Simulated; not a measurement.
# Diamond: what strain does to the gap

Diamond (C), cubic, space group Fd3̄m (No. 227); a = 3.560 Å. The crystal was stretched or squeezed along [110] and left free in the directions perpendicular to that; bands by the unnamed code with r²SCAN. The gap is that between the band edges, searched over the whole zone.

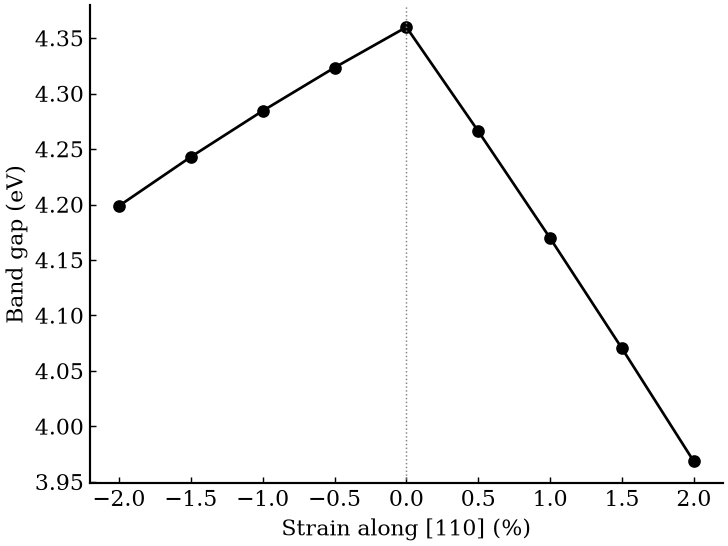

The gap is widest in the unstrained crystal, 4.36 eV, and narrows whichever way it is strained, by about 73 meV per percent of compression and 188 meV per percent of stretching at first. Such a kink is the mark of degenerate band edges: strain makes directions of the cubic crystal unequal, the levels or valleys part, and the one that moves into the gap sets it. The gap itself is probably too small, as r²SCAN gaps mostly are.

Values given without a source come from calculations.

Measured cost of this study's runs, whether or not they are used above (unnamed code, r2SCAN, C, 2 atoms, k-mesh 8×8×8, cutoff 500 eV), all on 4 threads of Intel Xeon at 2.70GHz, shared host:

| run | dense mesh | runs | wall time |
| --- | --- | --- | --- |
| SCF | – | 2 | 0.47 to 0.65 s each |
| cell relaxation | – | 2 | 1 to 1.6 s each |
| SCF, dense-mesh levels and bands, from a saved state | 16×16×16 | 1 | 1.1 s |
| SCF and states at listed k-points, from a saved state | – | 21 | 0.57 to 1.4 s each |
| relaxation of atoms | – | 19 | 2.4 to 6.7 s each |
| SCF, dense-mesh levels and bands, from a saved state | 8×8×8 | 8 | 1.1 to 1.5 s each |

Each time is that of one step. Some steps read the files of earlier runs, which need not all be listed here.
